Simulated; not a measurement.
# Fe3Co: which magnetic order is lowest

Wanted: the moments of Fe3Co and the energy of each order that was tried.

Calculated with an electronic-structure code; PBEsol; plane-wave spin-polarised DFT, collinear, default PAW files, self-consistent single point.

**1. The structure**

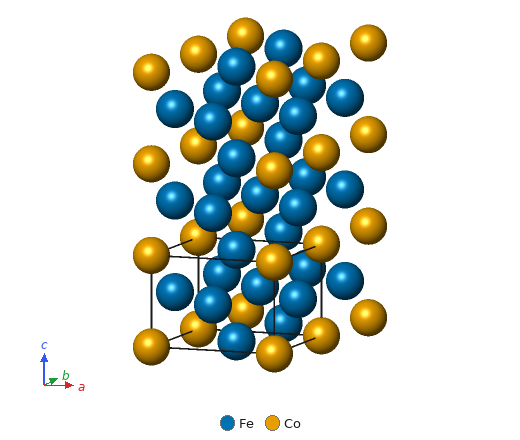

The starting structure, seen slightly off an axis (iron blue, cobalt orange). 1×2×3 cells are drawn. Some periodic images of atoms are drawn too.

**2. Order 1, typed as ferro ++++**

A self-consistent run from these starting moments shows which magnetic state they lead to.

All moments start parallel, the simplest order.

File input.yaml:

```yaml
crystal:
  lattice:
    - [4.023579445, 0.0, 0.0]
    - [0.0, 4.023579445, 0.0]
    - [0.0, 0.0, 2.82770517]
  atoms:
    - { symbol: Fe, position: [0.5, 0.5, 0.0], spin: 2.8 }
    - { symbol: Fe, position: [0.5, 0.0, 0.5], spin: 2.8 }
    - { symbol: Fe, position: [0.0, 0.5, 0.5], spin: 2.8 }
    - { symbol: Co, position: [0.0, 0.0, 0.0], spin: 2.0 }
magnetization:
  spin_polarized: true
kpoints:
  mp_grid: { grid: [12, 12, 16] }
hamiltonian:
  xc: pbesol
scf:
  occupations: { method: fermi_dirac, width: 0.1 }
  lower_state_search: "off"
checkpoint:
  write: ground.run
  compress: false
  write_wavefunctions: false
  write_every: 100000
output:
  write_density: true
  write_potential: true
  elf: true
  volumetric_format: npy
```

Command:

```
dft run input.yaml --threads 2 --pin off --max-ram 5120MiB --backend cpu --events-out ev --progress --plain --runs-dir out
```

Numbers of over 12 decimals in the logs are rounded to 6 here.

Output:

```text
Engine: dft, aarch64-unknown-linux-gnu
Pseudopotentials: kind: paw
Pseudopotential: Fe, paw, valence charge 16, recommended cutoff 420 eV (normal), Fe.paw
Pseudopotential: Co, paw, valence charge 17, recommended cutoff 420 eV (normal), Co.paw
Functional definition: PBEsol
  exchange = pbesol_x
  correlation = pbesol_c
Crystal: 4 atoms, lattice volume = 45.778 Å³
Basis set: ecut = 420 eV, 913 PW (Γ)
Bands: 46, of which v1, the nominal top of the filled ones, is band 33 counted from 1 (32 counted from 0)
Symmetry: 16 space group operations
Space group: P4/mmm (ITA 123), of the structure as read, at distance tolerance 3.6e-5 Å
Magnetic group: BNS 123.339 (UNI 999), of the structure as read, at distance tolerance 3.6e-5 Å
k-points: 252 of 2304
Non-local potential: Fe, projectors of the file, l = 0: 3, l = 1: 2, l = 2: 3, l = 3: 1
Non-local potential: Co, projectors of the file, l = 0: 3, l = 1: 2, l = 2: 3, l = 3: 1
PAW form: soft (Blöchl's): semilocal exchange-correlation on the pseudo side does not see the compensation charge
PAW frozen core: Fe, regenerated for the run's functional, and the local potential with it (the file was generated under x = pbe(κ = 0.804, μ = 0.219515), c = pbe(β = 0.066725))
PAW frozen core: Co, regenerated for the run's functional, and the local potential with it (the file was generated under x = pbe(κ = 0.804, μ = 0.219515), c = pbe(β = 0.066725))
PAW one-centre angular grid: Fe, 590 points (default); XC on 64 Gauss nodes
PAW one-centre angular grid: Co, 590 points (default); XC on 64 Gauss nodes
Initial density: superposition of atomic densities (chi_scale 0.1, normalization cell)
Starting moments: Σ|m| = 10.4 μB on 4 of 4 sites
Initial wavefunctions: pseudopotential atomic-orbital guess
Functional: x = pbesol(κ = 0.804, μ = 0.123457), c = pbesol(β = 0.046)
SCF iter   1: F=—  HF=-18439.316699 eV  |F-HF|=—  |Δ(HF+E_count)|=         —  Δρ=5.57e-2 (↑4.27e-2 ↓5.57e-2)  dr2=2.09e0  dr2_m=3.09e-1  M=9.235 μB ∫|m|=9.316 μB  β_m=0.30  ethr=3.10e-3  ⟨swp⟩=5.1  Hψ=73523  notcnv=0  defer=369
preconditioner: auto → Kerker (q_TF=auto, 2.892 Å⁻¹)  [metal: Δε(μ)=0.002 eV  Ē_g=8.701 eV  σ=0.100 eV  W_gap=0.01  n_scr=18 (ndim 8)  ℏωp=31.5 eV  f_vac=0.000  D(μ)=2.64/eV (n_scr^D=30)]
spin=Collinear: Kerker preconditioning applied to the charge; magnetization (m = ρ↑ − ρ↓) channel mixes plain (no charge-response kernel on spin).
SCF iter   2: F=—  HF=-18439.394044 eV  |F-HF|=—  |Δ(HF+E_count)|=   7.73e-2  Δρ=4.34e-2 (↑2.47e-2 ↓4.34e-2)  dr2=1.08e0  dr2_m=1.91e-1  M=9.248 μB ∫|m|=9.397 μB  β_m=0.30  ethr=3.10e-3  ⟨swp⟩=2.0  Hψ=31720  notcnv=0  defer=1209
SCF iter   3: F=—  HF=-18439.541403 eV  |F-HF|=—  |Δ(HF+E_count)|=   1.47e-1  Δρ=5.26e-2 (↑1.81e-2 ↓5.26e-2)  dr2=1.87e0  dr2_m=1.97e-1  M=9.199 μB ∫|m|=9.398 μB  β_m=0.30  ethr=1.66e-3  ⟨swp⟩=2.3  Hψ=30018  notcnv=0  defer=1211
SCF iter   4: F=—  HF=-18439.508228 eV  |F-HF|=—  |Δ(HF+E_count)|=   3.32e-2  Δρ=1.74e-2 (↑8.83e-3 ↓1.74e-2)  dr2=5.16e-2  dr2_m=6.54e-2  M=9.223 μB ∫|m|=9.478 μB  β_m=0.30  ethr=1.66e-3  ⟨swp⟩=2.0  Hψ=28542  notcnv=0  defer=1229
SCF iter   5: F=—  HF=-18439.545885 eV  |F-HF|=—  |Δ(HF+E_count)|=   3.77e-2  Δρ=1.12e-2 (↑9.41e-3 ↓1.12e-2)  dr2=2.49e-2  dr2_m=3.48e-2  M=9.198 μB ∫|m|=9.494 μB  β_m=0.30  ethr=7.94e-5  ⟨swp⟩=2.2  Hψ=31860  notcnv=0  defer=1229
SCF iter   6: F=—  HF=-18439.581108 eV  |F-HF|=—  |Δ(HF+E_count)|=   3.52e-2  Δρ=1.05e-2 (↑1.05e-2 ↓7.64e-3)  dr2=2.92e-2  dr2_m=2.71e-2  M=9.197 μB ∫|m|=9.525 μB  β_m=1.00  ethr=3.83e-5  ⟨swp⟩=2.0  Hψ=35826  notcnv=0  defer=1229
SCF iter   7: F=—  HF=-18439.598075 eV  |F-HF|=—  |Δ(HF+E_count)|=   1.70e-2  Δρ=4.18e-3 (↑4.18e-3 ↓1.97e-3)  dr2=2.70e-3  dr2_m=3.50e-3  M=9.169 μB ∫|m|=9.585 μB  β_m=0.30  ethr=3.83e-5  ⟨swp⟩=2.0  Hψ=28371  notcnv=0  defer=1229
SCF iter   8: F=—  HF=-18439.605238 eV  |F-HF|=—  |Δ(HF+E_count)|=   7.16e-3  Δρ=2.96e-3 (↑2.96e-3 ↓2.04e-3)  dr2=6.84e-4  dr2_m=2.52e-3  M=9.170 μB ∫|m|=9.594 μB  β_m=0.30  ethr=4.15e-6  ⟨swp⟩=1.1  Hψ=24451  notcnv=0  defer=1229
SCF iter   9: F=—  HF=-18439.608441 eV  |F-HF|=—  |Δ(HF+E_count)|=   3.20e-3  Δρ=2.55e-3 (↑1.87e-3 ↓2.55e-3)  dr2=8.43e-4  dr2_m=1.84e-3  M=9.173 μB ∫|m|=9.604 μB  β_m=0.30  ethr=1.05e-6  ⟨swp⟩=2.2  Hψ=36624  notcnv=0  defer=1229
SCF iter  10: F=—  HF=-18439.610804 eV  |F-HF|=—  |Δ(HF+E_count)|=   2.36e-3  Δρ=2.03e-3 (↑1.51e-3 ↓2.03e-3)  dr2=2.39e-4  dr2_m=1.27e-3  M=9.173 μB ∫|m|=9.610 μB  β_m=0.30  ethr=1.05e-6  ⟨swp⟩=2.3  Hψ=35005  notcnv=0  defer=1229
[...]
spin-set hold released at iteration 13 (site moments contracting): the magnetisation degrees of freedom join the quasi-Newton model from the next iteration; the mixer history was flushed
[...]
SCF iter  15: F=—  HF=-18439.613380 eV  |F-HF|=—  |Δ(HF+E_count)|=   2.83e-4  Δρ=9.94e-4 (↑9.94e-4 ↓8.16e-4)  dr2=1.26e-3  dr2_m=4.17e-5  M=9.175 μB ∫|m|=9.629 μB  β_m=0.65  ethr=7.69e-9  ⟨swp⟩=2.9  Hψ=44342  notcnv=0  defer=1229
SCF iter  16: F=—  HF=-18439.613373 eV  |F-HF|=—  |Δ(HF+E_count)|=   6.98e-6  Δρ=7.20e-4 (↑1.83e-4 ↓7.20e-4)  dr2=3.74e-4  dr2_m=3.22e-5  M=9.178 μB ∫|m|=9.637 μB  β_m=0.58  ethr=7.69e-9  ⟨swp⟩=2.9  Hψ=42801  notcnv=0  defer=1229
SCF iter  17: F=—  HF=-18439.613362 eV  |F-HF|=—  |Δ(HF+E_count)|=   1.07e-5  Δρ=4.41e-4 (↑1.38e-4 ↓4.41e-4)  dr2=1.24e-4  dr2_m=1.29e-5  M=9.179 μB ∫|m|=9.637 μB  β_m=0.55  ethr=7.69e-9  ⟨swp⟩=2.0  Hψ=39422  notcnv=0  defer=1229
SCF iter  18: F=—  HF=-18439.613358 eV  |F-HF|=—  |Δ(HF+E_count)|=   4.20e-6  Δρ=5.33e-5 (↑3.68e-5 ↓5.33e-5)  dr2=2.09e-6  dr2_m=4.45e-7  M=9.178 μB ∫|m|=9.637 μB  β_m=0.67  ethr=7.69e-9  ⟨swp⟩=2.0  Hψ=37225  notcnv=0  defer=1229
SCF iter  19: F=—  HF=-18439.613358 eV  |F-HF|=—  |Δ(HF+E_count)|=   1.14e-7  Δρ=3.01e-5 (↑2.96e-5 ↓3.01e-5)  dr2=6.79e-7  dr2_m=1.75e-7  M=9.178 μB ∫|m|=9.637 μB  β_m=0.65  ethr=3.22e-9  ⟨swp⟩=2.2  Hψ=30741  notcnv=0  defer=1229
SCF iter  20: F=—  HF=-18439.613358 eV  |F-HF|=—  |Δ(HF+E_count)|=   4.84e-8  Δρ=3.35e-5 (↑1.14e-5 ↓3.35e-5)  dr2=5.70e-7  dr2_m=1.04e-7  M=9.178 μB ∫|m|=9.637 μB  β_m=0.82  ethr=1.04e-9  ⟨swp⟩=2.5  Hψ=29789  notcnv=0  defer=1229
SCF iter  21: F=—  HF=-18439.613358 eV  |F-HF|=—  |Δ(HF+E_count)|=   1.86e-8  Δρ=1.29e-5 (↑3.86e-6 ↓1.29e-5)  dr2=1.30e-7  dr2_m=1.04e-8  M=9.178 μB ∫|m|=9.637 μB  β_m=0.91  ethr=8.77e-10  ⟨swp⟩=1.0  Hψ=21946  notcnv=0  defer=1229
iter 22 met the thresholds in force, and the SCF goes on: an eigenvalue changes by 0.94 meV, over its tolerance of 0.50 meV (output.eigenvalues, Limitations)
SCF iter  22: F=-18439.613358 eV  HF=-18439.613358 eV  |F-HF|=2.31e-8  |Δ(HF+E_count)|=   4.77e-9  Δρ=5.45e-6 (↑2.35e-6 ↓5.45e-6)  dr2=2.35e-8  dr2_m=1.13e-9  M=9.178 μB ∫|m|=9.637 μB  β_m=0.80  ethr=1.54e-10  ⟨swp⟩=7.0  Hψ=63187  notcnv=0
SCF iter  23: F=-18439.613358 eV  HF=-18439.613358 eV  |F-HF|=2.85e-9  |Δ(HF+E_count)|=   1.18e-9  Δρ=1.96e-6 (↑8.80e-7 ↓1.96e-6)  dr2=3.10e-9  dr2_m=2.07e-10  M=9.178 μB ∫|m|=9.637 μB  ethr=3.61e-11  ⟨swp⟩=1.0  Hψ=47162  notcnv=0
SCF 1 converged in 23 iterations: F = -18439.613358 eV  dr2 = 3.10e-9
  greatest PAW one-centre occupation: 1.002 electrons in one spin orbital (limit 2), on the Fe atom at site 1 (counted from 0), in its partial waves of l = 1
SCF converged after 23 iterations
an eigenvalue changed by more than its tolerance at an iteration that met the thresholds in force, so the SCF went on 1 time: the last check found none over its tolerance
Magnetization: 9.1783 μB (37.0891 up, 27.9109 down)
Absolute magnetization: 9.6376 μB (∫|ρ↑−ρ↓|, with the PAW one-centre terms)
Spin contamination: 0.1525 ħ² per cell (⟨S²⟩ above its minimum at these occupations)
Per-site moments (μB) at R_I (Å): [(2.349760, 1.014304), (2.597851, 1.014304), (2.597851, 1.014304), (1.799247, 1.014304)]
Free energy (F): -18439.613358 eV
Harris-Foulkes:  -18439.613358 eV  (|F-HF|=2.85e-9)
Internal energy: -18439.531181 eV  (E = F + TS)
E sigma→0 (E₀):  -18439.572269 eV
Entropy (-TS):   -0.082177 eV (-20.544 meV/atom)
Fermi energy:    18.178757 eV
--- Per-component energies (eV) ---
  E_band       = -908.023257
  E_kinetic    = 1502.013375
  E_local      = -9136.056162  (includes V_loc(G=0)·N_el)
  E_nonlocal   = 1117.917483
  E_hartree    = 3822.963555
  E_xc         = -507.973041
  E_vxc        = -657.282908  (∫ρ·V_xc dr)
  E_paw        = -5488.575512  (= ΣΔE_a)
  E_vpaw       = -1380.543650  (= ΣTr[D̂ρ^β])
  E_aug_tail   = 0.002332  (compensation charges beyond the density's cutoff)
  E_ewald      = -9750.549235
  E_core_change = 0.726024  (= ΣΔE_core)
  E_smearing   = -0.082177  (= −TS)
  E_closure    = 0.000000  (closes the sum)
  Σ components = -18439.613358   (vs F -18439.613358, Δ=0.00e0)
--- Band table (eV; the first three rows and the last of 504) ---
  k-point 0 ↑: bands = [... 29 lower, 16.9516, 16.9873, 17.1023, 17.7430, 17.7430, 17.8953, 18.2465, 18.2465, ... 9 higher]
  k-point 1 ↑: bands = [... 29 lower, 16.9531, 17.0003, 17.0896, 17.4030, 17.4030, 17.8672, 17.8672, 17.8718, ... 9 higher]
  k-point 2 ↑: bands = [... 29 lower, 16.8054, 16.8423, 16.9571, 17.0383, 17.0584, 17.6479, 17.6479, 17.8024, ... 9 higher]
  k-point 251 ↓: bands = [... 29 lower, 18.9174, 19.4414, 19.4414, 19.8235, 19.9955, 19.9955, 20.0518, 20.2640, ... 9 higher]
```

Elapsed: 72 s, on 2 threads of Arm Neoverse V1, shared host; peak memory 0.87 GiB; 2.3 min of CPU time.

Site moment by atom:

| atom | site moment (μB) |
| --- | --- |
| Fe1 | 2.35 |
| Fe2 | 2.60 |
| Fe3 | 2.60 |
| Co4 | 1.80 |

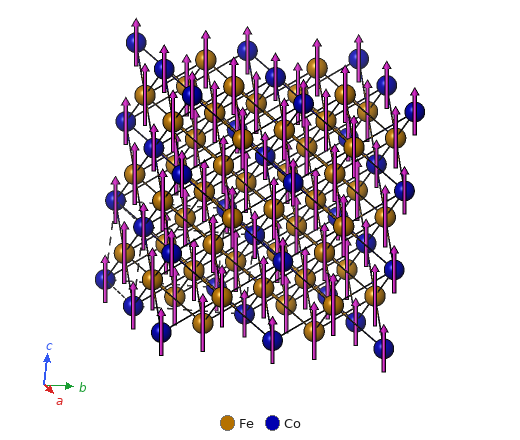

Site moment as arrows, the longest 2.60 μB. Up and down stand for the sign. Arrows give size and sign along the axis of quantisation, drawn up and down the page. 2×2×3 cells are drawn. Some periodic images of atoms are drawn too.

The run ends ferromagnetic, with moments up to 2.60 μB.

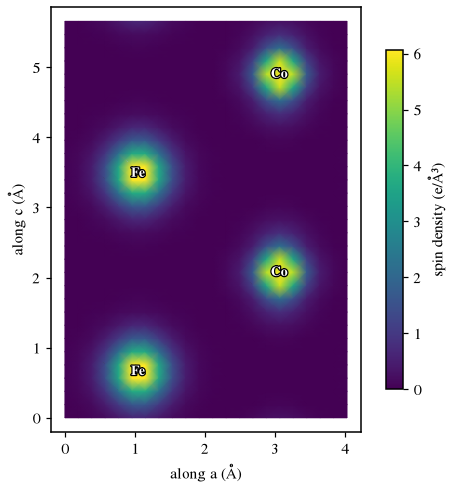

Spin density in the ac plane at fractional y = 0.000, with atoms of Fe and Co within 0.2 Å of it. The map starts off the cell's origin, so that atoms lie inside it.

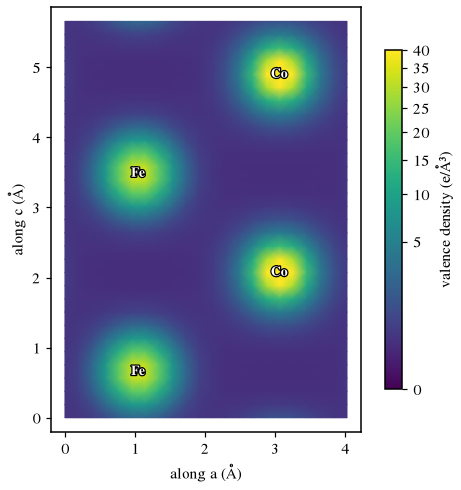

Valence density in the ac plane at fractional y = 0.000, with atoms of Fe and Co within 0.2 Å of it. It is the smooth field of the valence electrons, not physical close to the nuclei. The map starts off the cell's origin, so that atoms lie inside it. The colour scale is stretched toward low values.

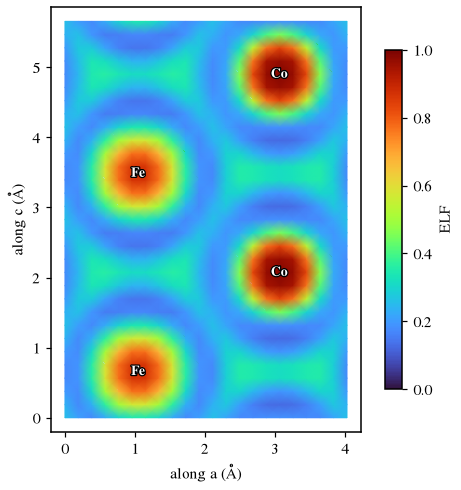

ELF in the ac plane at fractional y = 0.000, with atoms of Fe and Co within 0.2 Å of it. It is the smooth field of the valence electrons, not physical close to the nuclei. The map starts off the cell's origin, so that atoms lie inside it.

**3. Start 2: antiferro q=(0,0,1/2) +−+−+−+−**

Wavevectors q are in fractions of the reciprocal vectors of the first cell as typed.

Now an order with opposed moments, at the same cutoff and smearing.

The cell is doubled to 8 atoms to hold this order.

input.yaml, the sections that differ from step 2:

```yaml
crystal:
  lattice:
    - [4.023579445, 0.0, 0.0]
    - [0.0, 4.023579445, 0.0]
    - [0.0, 0.0, 5.65541034]
  atoms:
    - { symbol: Fe, position: [0.5, 0.5, 0.0], spin: 2.8 }
    - { symbol: Fe, position: [0.5, 0.5, 0.5], spin: -2.8 }
    - { symbol: Fe, position: [0.5, 0.0, 0.25], spin: 2.8 }
    - { symbol: Fe, position: [0.5, 0.0, 0.75], spin: -2.8 }
    - { symbol: Fe, position: [0.0, 0.5, 0.25], spin: 2.8 }
    - { symbol: Fe, position: [0.0, 0.5, 0.75], spin: -2.8 }
    - { symbol: Co, position: [0.0, 0.0, 0.0], spin: 2.0 }
    - { symbol: Co, position: [0.0, 0.0, 0.5], spin: -2.0 }
kpoints:
  mp_grid: { grid: [12, 12, 8] }
# magnetization, hamiltonian, scf, checkpoint: as in step 2
# output: removed
```

Output:

```text
[...]
Crystal: 8 atoms, lattice volume = 91.557 Å³
Basis set: ecut = 420 eV, 1811 PW (Γ)
Bands: 91, of which v1, the nominal top of the filled ones, is band 65 counted from 1 (64 counted from 0)
Symmetry: 8 space group operations
[...]
k-points: 140 of 1152 (time reversal used)
[...]
Starting moments: Σ|m| = 20.8 μB on 8 of 8 sites
Starting magnetic order: antiferromagnet; a translation exchanges its spin sublattices: spin-degenerate at every k-point
[...]
SCF iter   1: F=—  HF=-36877.314914 eV  |F-HF|=—  |Δ(HF+E_count)|=         —  Δρ=6.37e-2 (↑6.37e-2 ↓6.37e-2)  dr2=5.67e0  dr2_m=1.57e0  M=0.000 μB ∫|m|=17.208 μB  β_m=0.30  ethr=3.10e-3  ⟨swp⟩=4.6  Hψ=39647  notcnv=0  defer=507
[...]
SCF iter  32: F=-36877.532840 eV  HF=-36877.532840 eV  |F-HF|=1.48e-9  |Δ(HF+E_count)|=   2.24e-8  Δρ=8.06e-7 (↑8.06e-7 ↓8.06e-7)  dr2=1.84e-9  dr2_m=1.25e-10  M=0.000 μB ∫|m|=16.286 μB  ethr=3.97e-11  ⟨swp⟩=1.0  Hψ=25755  notcnv=0
SCF 1 converged in 32 iterations: F = -36877.532840 eV  dr2 = 1.84e-9
[...]
SCF converged after 32 iterations
[...]
Magnetization: 0.0000 μB (65.0000 up, 65.0000 down)
Absolute magnetization: 16.2878 μB (∫|ρ↑−ρ↓|, with the PAW one-centre terms)
[...]
Per-site moments (μB) at R_I (Å): [(1.884075, 1.014304), (-1.884075, 1.014304), (2.492074, 1.014304), (-2.492074, 1.014304), (2.492074, 1.014304), (-2.492074, 1.014304), (0.989592, 1.014304), (-0.989592, 1.014304)]
Free energy (F): -36877.532840 eV
[...]
Internal energy: -36877.153084 eV  (E = F + TS)
E sigma→0 (E₀):  -36877.342962 eV
Entropy (-TS):   -0.379757 eV (-47.470 meV/atom)
Fermi energy:    18.255769 eV
[...]
```

Wall time 3.5 min (2 threads); peak memory 1.4 GiB; 6.8 min of CPU time.

Site moment by atom:

| atom | site moment (μB) |
| --- | --- |
| Fe1 | 1.88 |
| Fe2 | -1.88 |
| Fe3 | 2.49 |
| Fe4 | -2.49 |
| Fe5 | 2.49 |
| Fe6 | -2.49 |
| Co7 | 0.99 |
| Co8 | -0.99 |

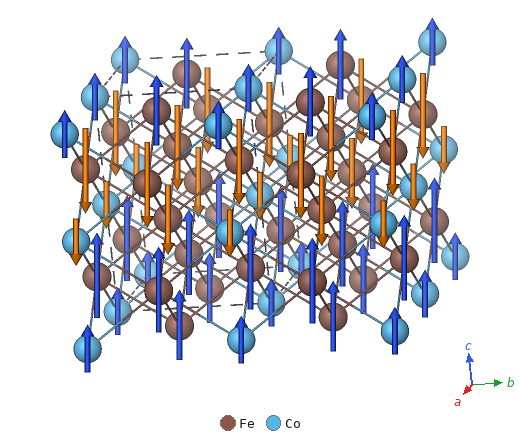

Site moment as arrows, the longest 2.49 μB. Up and down stand for the sign. Arrows give size and sign along the axis of quantisation, drawn up and down the page. Each arrow also spans its atom, so small moments look longer than they are. The two directions have two colours. 2×2×1 cells are drawn. Some periodic images of atoms are drawn too.

The run ends antiferromagnetic, with moments up to 2.49 μB, 212 meV an atom above the first run in free energy.

**4. Start 3: antiferro q=(0,0,1/2) +−+−−+−+**

This order needs a doubled cell of 8 atoms.

input.yaml, the sections that differ from step 3:

```yaml
crystal:
  lattice:
    - [4.023579445, 0.0, 0.0]
    - [0.0, 4.023579445, 0.0]
    - [0.0, 0.0, 5.65541034]
  atoms:
    - { symbol: Fe, position: [0.5, 0.5, 0.0], spin: 2.8 }
    - { symbol: Fe, position: [0.5, 0.5, 0.5], spin: -2.8 }
    - { symbol: Fe, position: [0.5, 0.0, 0.25], spin: 2.8 }
    - { symbol: Fe, position: [0.5, 0.0, 0.75], spin: -2.8 }
    - { symbol: Fe, position: [0.0, 0.5, 0.25], spin: -2.8 }
    - { symbol: Fe, position: [0.0, 0.5, 0.75], spin: 2.8 }
    - { symbol: Co, position: [0.0, 0.0, 0.0], spin: -2.0 }
    - { symbol: Co, position: [0.0, 0.0, 0.5], spin: 2.0 }
# magnetization, kpoints, hamiltonian, scf, checkpoint: as in step 3
```

Output:

```text
Engine: dft, aarch64-unknown-linux-gnu
Pseudopotentials: kind: paw
Pseudopotential: Fe, paw, valence charge 16, recommended cutoff 420 eV (normal), Fe.paw
Pseudopotential: Co, paw, valence charge 17, recommended cutoff 420 eV (normal), Co.paw
Functional definition: PBEsol
  exchange = pbesol_x
  correlation = pbesol_c
Crystal: 8 atoms, lattice volume = 91.557 Å³
Basis set: ecut = 420 eV, 1811 PW (Γ)
Bands: 91, of which v1, the nominal top of the filled ones, is band 65 counted from 1 (64 counted from 0)
Symmetry: 8 space group operations
[...]
SCF iter  53: F=—  HF=-36877.611971 eV  |F-HF|=—  |Δ(HF+E_count)|=   1.69e-2  Δρ=1.74e-2 (↑1.74e-2 ↓1.74e-2)  dr2=7.99e-1  dr2_m=7.17e-2  M=0.000 μB ∫|m|=14.644 μB  β_m=0.29  ethr=2.44e-7  ⟨swp⟩=2.2  Hψ=23144  notcnv=0  defer=1246
SCF iter  54: F=—  HF=-36877.553380 eV  |F-HF|=—  |Δ(HF+E_count)|=   5.86e-2  Δρ=1.02e-2 (↑1.02e-2 ↓1.02e-2)  dr2=2.74e-1  dr2_m=2.21e-2  M=0.000 μB ∫|m|=13.863 μB  β_m=0.10  ethr=2.44e-7  ⟨swp⟩=3.5  Hψ=28252  notcnv=0  defer=1246
Error: SIGTERM received: cancelled by the caller after 54 completed SCF iterations
```

The job ended after 6.2 min (2 threads; peak memory 1.3 GiB).

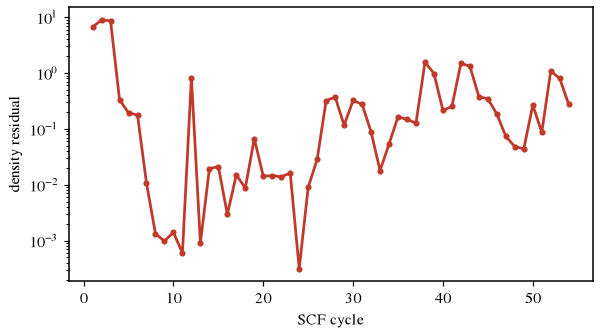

Residual by cycle in this run.

The run was cut off at its time limit.

After 54 cycles the residual stands at 0.27.

The program's message: “Error: SIGTERM received: cancelled by the caller after 54 completed SCF iterations”

(Continued in part 2 of 2.)

[Logs and program files are shortened in this print: banners, set-up blocks, solver, clock and traceback lines can be left out without a mark of their own.]

[Logs are printed without paths, hosts, clocks, repeated set-up lines and the standing remarks that a program may print on its own settings, such as how far it seeks lower states.]

[Hosts, paths, dates, database ids (printed as entryN), source tags and the programs' standing remarks are cut or masked in the printed files.]

[Where a cell is said to come from a database of computed structures, the database is the Materials Project.]
